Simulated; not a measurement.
# ε₂ of CuCl by r²SCAN, LDA and PBEsol

Nantokite (CuCl) in the cubic space group F4̄3m, with a = 5.406 Å. The same cell was run with r²SCAN, LDA and PBEsol on 12 × 12 × 12 k-points with the bands interpolated in between, for independent particles. The plot shows ε₂.

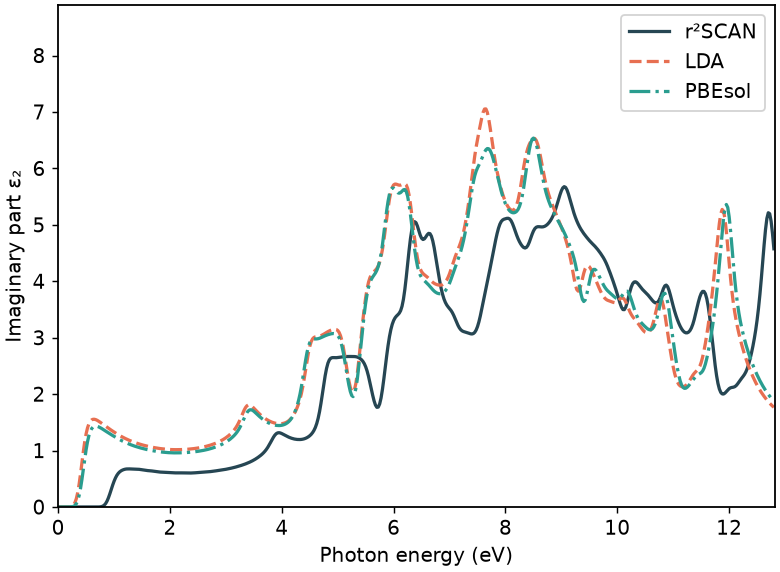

| functional | smallest vertical gap (eV) | ε∞ |
| --- | --- | --- |
| r²SCAN | 0.91 | 4.67 |
| LDA | 0.40 | 6.27 |
| PBEsol | 0.43 | 6.05 |

r²SCAN opens the widest vertical gap, 0.91 eV, 0.51 eV more than LDA, and has the lowest ε∞. The attraction between electron and hole is left out; it would move strength to lower energies. Local fields are left out. All of these functionals as a rule give too small a gap.

Unless a measurement is named, the values are calculated.

Run times and hardware (SCF, optical response and bands, CuCl, 2 atoms, k-mesh 7×7×7, dense mesh 12×12×12), all on 4 threads of Arm Neoverse N1, shared host:

| level | cutoff | wall time |
| --- | --- | --- |
| PBEsol | 420 eV | 18 s |
| LDA | 420 eV | 18 s |
| r2SCAN | 500 eV | 28 s |
